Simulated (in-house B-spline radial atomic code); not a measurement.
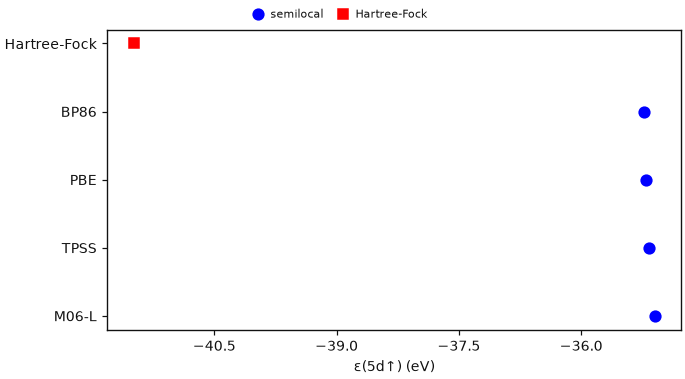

The rhenium ion Re³⁺ in the configuration [Xe] 4f14 5d4 (high spin). All runs are non-relativistic, spin-polarised and spherical, computed with an in-house B-spline radial code. Hartree-Fock is the average over the configuration. The plot shows the eigenvalue (eV) of the 5d up orbital by 5 methods.

> How much do the methods differ, and in which order?

The deepest is Hartree-Fock (−41.5) and the shallowest M06-L (−35.1), a spread of 6.40 eV. In order (eV): Hartree-Fock (−41.5), BP86 (−35.2), PBE (−35.2), TPSS (−35.2), M06-L (−35.1). On the whole, exact exchange removes self-interaction and deepens occupied levels.

Run times: 5 timed runs behind this needed 0.4 to 0.75 s of wall time each (median 0.7 s), on one thread (processor not recorded).
